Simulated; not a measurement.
# AlBrH₃OSi radical: single points with varied inputs

Aim: run AlBrH₃OSi radical under a spread of inputs, and see what each costs and gives.

The runs use an electronic-structure code, Gaussian basis; the settings change from run to run.

### 1 The geometry

The geometry comes from an earlier relaxation with PBE0-D4 in a triple-zeta def2 set; it is a stationary point, not always the lowest conformer.

SMILES `[SiH3][O][Al][Br]`, 7 atoms, charge 0, spin multiplicity 2.

Atoms are counted from 1 here; the program's logs count them from 0.

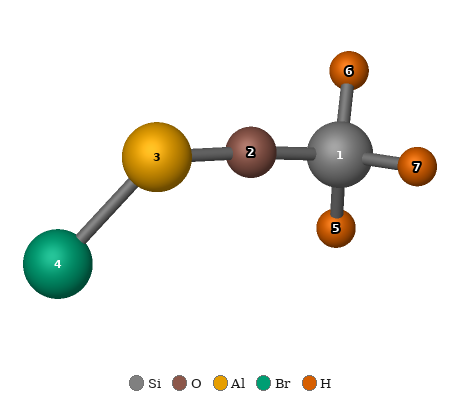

The structure; silicon grey, oxygen brown, aluminium amber, bromine teal, hydrogen orange; atoms are numbered from 1 in the order of the file.

Geometry (Å):

```
Si    0.21974    1.11373    0.06715
O     0.16481   -0.48723    0.37147
Al    0.04276   -2.14667    0.56837
Br   -1.08206   -3.37606   -0.98082
H    -0.50794    1.42290   -1.19098
H    -0.41047    1.85737    1.18885
H     1.63437    1.54797   -0.06954
```

### 2 r2SCAN/def2-SVP

Options: multiplicity 4, D3(BJ) with three-body dispersion, high accuracy, the search for lower states set to full.

Contents of in.yaml:

```yaml
crystal:
  periodic: [false, false, false]
  atoms:
    - {symbol: Si, position_ang: [0.219735, 1.113727, 0.067150]}
    - {symbol: O, position_ang: [0.164805, -0.487228, 0.371472]}
    - {symbol: Al, position_ang: [0.042756, -2.146668, 0.568374]}
    - {symbol: Br, position_ang: [-1.082061, -3.376064, -0.980821]}
    - {symbol: H, position_ang: [-0.507939, 1.422896, -1.190979]}
    - {symbol: H, position_ang: [-0.410472, 1.857374, 1.188847]}
    - {symbol: H, position_ang: [1.634375, 1.547965, -0.069543]}
basis:
  gaussian: {orbitals: def2-SVP}
magnetization: {spin_polarized: true, initial_magnetization: 3}
hamiltonian: {xc: {name: r2SCAN}, dispersion: d3bjatm}
accuracy: high
scf: {lower_state_search: full}
```

Started as:

```console
> dft run in.yaml --threads 4 --pin off --events-out ev --progress --plain --max-ram 10444MiB
```

Output:

```text
Functional definition: r2SCAN
  name "r2SCAN"
  cite "Furness, Kaplan, Ning, Perdew & Sun, J. Phys. Chem. Lett. 11, 8208 (2020) doi:10.1021/acs.jpclett.0c02405"
  cite "Furness, Kaplan, Ning, Perdew & Sun, J. Phys. Chem. Lett. 11, 9248 (2020) doi:10.1021/acs.jpclett.0c03077"
  parent r2scan
  parameter k0 = 0.174
  parameter k1 = 0.065
  parameter a1 = 4.9479
  exchange = r2scan_x(k0 = k0, k1 = k1, a1 = a1)
  correlation = r2scan_c
1874 factors; integrals over basis functions are off by at most 5.8e-8 eV
mean field evaluation 1: about -86589.4422 eV, gradient 4.2e1 eV
mean field evaluation 2: about -86589.4363 eV, gradient 4.2e1 eV
mean field evaluation 4: about -86593.9907 eV, gradient 1.4e1 eV
mean field evaluation 8: about -86596.9915 eV, gradient 3.7e0 eV
mean field evaluation 16: about -86597.0618 eV, gradient 4.1e-2 eV
mean field evaluation 32: about -86597.0899 eV, gradient 3.5e-3 eV
mean field evaluation 64: about -86597.0834 eV, gradient 7.8e-1 eV
mean field evaluation 96: about -86597.0874 eV, gradient 3.8e-1 eV
mean field evaluation 128: about -86580.2462 eV, gradient 1.8e1 eV
mean field evaluation 160: about -86554.6501 eV, gradient 1.9e2 eV
mean field evaluation 192: about -86506.4077 eV, gradient 8.9e1 eV
mean field -86597.08989912 eV, -3182.3843561770 hartree, gradient 1.7e-8 eV, S^2 3.754142; 14 other end points of the search recorded, 0 dependent functions left out
reference -86597.08990244 eV, -3182.3843562991 hartree; 38, 35 occupied and 59, 62 virtual orbitals, 1874 factors
Total energy: -86597.13599062 eV, -3182.3860500082 hartree
```

Run time: 54 s. Hardware: 4 threads of Arm Neoverse V1, shared host; peak memory 0.53 GiB.

⟨S²⟩ 3.754.

### 3 CAM-B3LYP/x2c-TZVPPall

Options: D3(BJ) dispersion, high accuracy.

Edit in.yaml of step 2 so:

```diff
@@ -11,6 +11,6 @@
 basis:
-  gaussian: {orbitals: def2-SVP}
-magnetization: {spin_polarized: true, initial_magnetization: 3}
-hamiltonian: {xc: {name: r2SCAN}, dispersion: d3bjatm}
+  gaussian: {orbitals: x2c-TZVPPall}
+magnetization: {spin_polarized: true, initial_magnetization: 1}
+hamiltonian: {xc: {name: CAM-B3LYP}, dispersion: d3bj}
 accuracy: high
-scf: {lower_state_search: full}
+output: {forces: true}
```

Launched as before.

Output (excerpt; [...] marks lines left out):

```text
Functional definition: CAM-B3LYP
  name "CAM-B3LYP"
  cite "Yanai, Tew & Handy, Chem. Phys. Lett. 393, 51 (2004) doi:10.1016/j.cplett.2004.06.011"
  cite "Iikura, Tsuneda, Yanai & Hirao, J. Chem. Phys. 115, 3540 (2001) doi:10.1063/1.1383587"
  cite "Becke, Phys. Rev. A 38, 3098 (1988) doi:10.1103/PhysRevA.38.3098"
  cite "Lee, Yang & Parr, Phys. Rev. B 37, 785 (1988) doi:10.1103/PhysRevB.37.785"
  cite "Vosko, Wilk & Nusair, Can. J. Phys. 58, 1200 (1980) doi:10.1139/p80-159"
[...]
  # Exact exchange under (alpha + beta erf(omega r))/r, Becke's under what is left of 1/r.
[...]
3272 factors; integrals over basis functions are off by at most 1.6e-8 eV
570 factors; integrals over basis functions are off by at most 1.9e-9 eV
[...]
mean field -87529.35568342 eV, -3216.6444918373 hartree, gradient 1.4e-8 eV, S^2 0.752156; 0 other end points of the search recorded, 0 dependent functions left out
[...]
reference -87529.35570417 eV, -3216.6444926000 hartree; 37, 36 occupied and 168, 169 virtual orbitals, 3272 factors
Total energy: -87529.51276454 eV, -3216.6502644623 hartree
Relativity: scalar
Atom 0 at     0.219735     1.113727     0.067150 Å, force     0.003975     0.083422    -0.012461 eV/Å
Atom 1 at     0.164805    -0.487228     0.371472 Å, force    -0.005231    -0.009477    -0.009224 eV/Å
Atom 2 at     0.042756    -2.146668     0.568374 Å, force    -0.024105     0.061279    -0.052765 eV/Å
Atom 3 at    -1.082061    -3.376064    -0.980821 Å, force     0.031489     0.035658     0.043015 eV/Å
Atom 4 at    -0.507939     1.422896    -1.190979 Å, force     0.080807    -0.038268     0.139953 eV/Å
Atom 5 at    -0.410472     1.857374     1.188847 Å, force     0.068769    -0.083427    -0.123035 eV/Å
Atom 6 at     1.634375     1.547965    -0.069543 Å, force    -0.155704    -0.049186     0.014517 eV/Å
Dipole moment:     0.158236     0.065751     0.242973 e Å
```

Wall time 22 s (4 threads of Arm Neoverse V1, shared host); peak memory 1.7 GiB.

Largest force 0.166 eV/Å, dipole 1.43 D, ⟨S²⟩ 0.752.

### 4 HF/cc-pVDZ

Options: multiplicity 4, finite nuclei.

Edit in.yaml of step 3 so:

```diff
@@ -11,6 +11,5 @@
 basis:
-  gaussian: {orbitals: x2c-TZVPPall}
-magnetization: {spin_polarized: true, initial_magnetization: 1}
-hamiltonian: {xc: {name: CAM-B3LYP}, dispersion: d3bj}
-accuracy: high
+  gaussian: {orbitals: cc-pVDZ, nuclear_model: gaussian}
+magnetization: {spin_polarized: true, initial_magnetization: 3}
+hamiltonian: {xc: {name: HF}}
 output: {forces: true}
```

Same command.

Output (excerpt; [...] marks lines left out):

```text
Functional definition: HF
  name "HF"
  cite "Fock, Z. Phys. 61, 126 (1930) doi:10.1007/BF01340294"
  parent pbe
[...]
935 factors; integrals over basis functions are off by at most 9.6e-4 eV
[...]
mean field -86526.12000420 eV, -3179.7762606437 hartree, gradient 3.3e-6 eV, S^2 3.757886; 5 other end points of the search recorded, 0 dependent functions left out
[...]
reference -86526.12000420 eV, -3179.7762606437 hartree; 38, 35 occupied and 54, 57 virtual orbitals, 935 factors
Total energy: -86526.12000420 eV, -3179.7762606437 hartree
Atom 0 at     0.219735     1.113727     0.067150 Å, force     0.122216     0.208390     0.147694 eV/Å
Atom 1 at     0.164805    -0.487228     0.371472 Å, force    -0.147286     1.120431    -0.504233 eV/Å
Atom 2 at     0.042756    -2.146668     0.568374 Å, force     2.089422     0.308793     3.349800 eV/Å
Atom 3 at    -1.082061    -3.376064    -0.980821 Å, force    -2.010484    -1.925541    -2.833888 eV/Å
Atom 4 at    -0.507939     1.422896    -1.190979 Å, force    -0.031668     0.068683    -0.069198 eV/Å
Atom 5 at    -0.410472     1.857374     1.188847 Å, force    -0.023261     0.111087    -0.037261 eV/Å
Atom 6 at     1.634375     1.547965    -0.069543 Å, force     0.001062     0.108156    -0.052914 eV/Å
Dipole moment:    -0.451984    -0.611905    -0.594578 e Å
```

Run time: 8.5 s. Hardware: 4 threads of Arm Neoverse V1, shared host.

Largest force 3.972 eV/Å, dipole 4.64 D, ⟨S²⟩ 3.758.

### 5 B2PLYP/def2-SVP

This run has atoms shaken by 0.03 Å.

Contents of in.yaml:

```yaml
crystal:
  periodic: [false, false, false]
  atoms:
    - {symbol: Si, position_ang: [0.195444, 1.092469, 0.070798]}
    - {symbol: O, position_ang: [0.196433, -0.478611, 0.401409]}
    - {symbol: Al, position_ang: [0.088125, -2.151174, 0.600300]}
    - {symbol: Br, position_ang: [-1.074561, -3.376813, -0.979536]}
    - {symbol: H, position_ang: [-0.555046, 1.398087, -1.181067]}
    - {symbol: H, position_ang: [-0.379442, 1.852538, 1.177865]}
    - {symbol: H, position_ang: [1.677874, 1.555867, -0.046085]}
basis:
  gaussian: {orbitals: def2-SVP}
magnetization: {spin_polarized: true, initial_magnetization: 1}
hamiltonian: {xc: {name: B2PLYP}}
output: {forces: true}
```

Launched as before.

Output (excerpt; [...] marks lines left out):

```text
Functional definition: B2PLYP
  name "B2PLYP"
  cite "Grimme, J. Chem. Phys. 124, 034108 (2006) doi:10.1063/1.2148954"
  cite "Becke, Phys. Rev. A 38, 3098 (1988) doi:10.1103/PhysRevA.38.3098"
  cite "Lee, Yang & Parr, Phys. Rev. B 37, 785 (1988) doi:10.1103/PhysRevB.37.785"
[...]
907 factors; integrals over basis functions are off by at most 1.0e-3 eV
[...]
mean field -86580.89743516 eV, -3181.7892941022 hartree, gradient 4.3e-6 eV, S^2 0.752547; 0 other end points of the search recorded, 0 dependent functions left out
20 core orbitals not correlated: weight in the atoms' cores, before any rotation towards them, 1.000 or more for the frozen orbitals, at most 0.000 for the correlated occupied ones
reference -86580.89761100 eV, -3181.7893005640 hartree; 17, 16 occupied and 60, 61 virtual orbitals, 907 factors
second order -18.09029581 eV of doubles, -0.00000000 eV of singles
[...]
Total energy: -86585.78199087 eV, -3181.9687982134 hartree
Atom 0 at     0.195444     1.092469     0.070798 Å, force     1.429324     1.927463    -0.639011 eV/Å
Atom 1 at     0.196433    -0.478611     0.401409 Å, force    -0.124444    -1.546728     0.304718 eV/Å
Atom 2 at     0.088125    -2.151174     0.600300 Å, force    -0.218275    -0.526667    -0.239564 eV/Å
Atom 3 at    -1.074561    -3.376813    -0.979536 Å, force     0.183843     0.156013     0.258065 eV/Å
Atom 4 at    -0.555046     1.398087    -1.181067 Å, force     0.098262    -0.026086     0.067435 eV/Å
Atom 5 at    -0.379442     1.852538     1.177865 Å, force    -0.308493     0.249857     0.343289 eV/Å
Atom 6 at     1.677874     1.555867    -0.046085 Å, force    -1.060217    -0.233852    -0.094933 eV/Å
Dipole moment:     0.129536     0.036778     0.265254 e Å
```

Wall time 6 s (4 threads of Arm Neoverse V1, shared host).

Largest force 2.483 eV/Å, dipole 1.43 D, ⟨S²⟩ 0.753.

### 6 LC-wPBE/6-31G*

Set apart from the defaults: restricted open-shell orbitals, finite nuclei.

Contents of in.yaml:

```yaml
crystal:
  periodic: [false, false, false]
  atoms:
    - {symbol: Si, position_ang: [0.219735, 1.113727, 0.067150]}
    - {symbol: O, position_ang: [0.164805, -0.487228, 0.371472]}
    - {symbol: Al, position_ang: [0.042756, -2.146668, 0.568374]}
    - {symbol: Br, position_ang: [-1.082061, -3.376064, -0.980821]}
    - {symbol: H, position_ang: [-0.507939, 1.422896, -1.190979]}
    - {symbol: H, position_ang: [-0.410472, 1.857374, 1.188847]}
    - {symbol: H, position_ang: [1.634375, 1.547965, -0.069543]}
basis:
  gaussian: {orbitals: "6-31G*", nuclear_model: gaussian}
magnetization: {spin_polarized: false, initial_magnetization: 1}
hamiltonian: {xc: {name: LC-wPBE}}
output: {forces: true}
```

The command is unchanged.

Output (excerpt; [...] marks lines left out):

```text
Functional definition: LC-wPBE
  name "LC-wPBE"
  cite "Vydrov & Scuseria, J. Chem. Phys. 125, 234109 (2006) doi:10.1063/1.2409292"
  cite "Heyd & Scuseria, J. Chem. Phys. 120, 7274 (2004) doi:10.1063/1.1668634"
  cite "Ernzerhof & Perdew, J. Chem. Phys. 109, 3313 (1998) doi:10.1063/1.476928"
  cite "Perdew, Burke & Ernzerhof, Phys. Rev. Lett. 77, 3865 (1996) doi:10.1103/PhysRevLett.77.3865"
  parent pbe
[...]
1031 factors; their error is unknown
325 factors; integrals over basis functions are off by at most 2.7e-5 eV
[...]
mean field -86594.63206133 eV, -3182.2940323041 hartree, gradient 3.9e-5 eV, S^2 0.750000; 0 other end points of the search recorded, 0 dependent functions left out
[...]
reference -86594.63206134 eV, -3182.2940323043 hartree; 37, 36 occupied and 57, 58 virtual orbitals, 1031 factors
Total energy: -86594.63206134 eV, -3182.2940323043 hartree
Atom 0 at     0.219735     1.113727     0.067150 Å, force     0.014691     0.474121    -0.090969 eV/Å
Atom 1 at     0.164805    -0.487228     0.371472 Å, force     0.009790    -0.089415     0.038611 eV/Å
Atom 2 at     0.042756    -2.146668     0.568374 Å, force    -0.093355    -0.528165    -0.025088 eV/Å
Atom 3 at    -1.082061    -3.376064    -0.980821 Å, force     0.063990     0.072229     0.087562 eV/Å
Atom 4 at    -0.507939     1.422896    -1.190979 Å, force     0.021338     0.030645     0.026418 eV/Å
Atom 5 at    -0.410472     1.857374     1.188847 Å, force     0.015424     0.016551    -0.032529 eV/Å
Atom 6 at     1.634375     1.547965    -0.069543 Å, force    -0.031878     0.024034    -0.004006 eV/Å
Dipole moment:     0.201344     0.167707     0.288782 e Å
```

Run time: 2.2 s. Hardware: 4 threads of Arm Neoverse V1, shared host.

Largest force 0.537 eV/Å, dipole 1.87 D.

(Continued in part 2 of 2.)
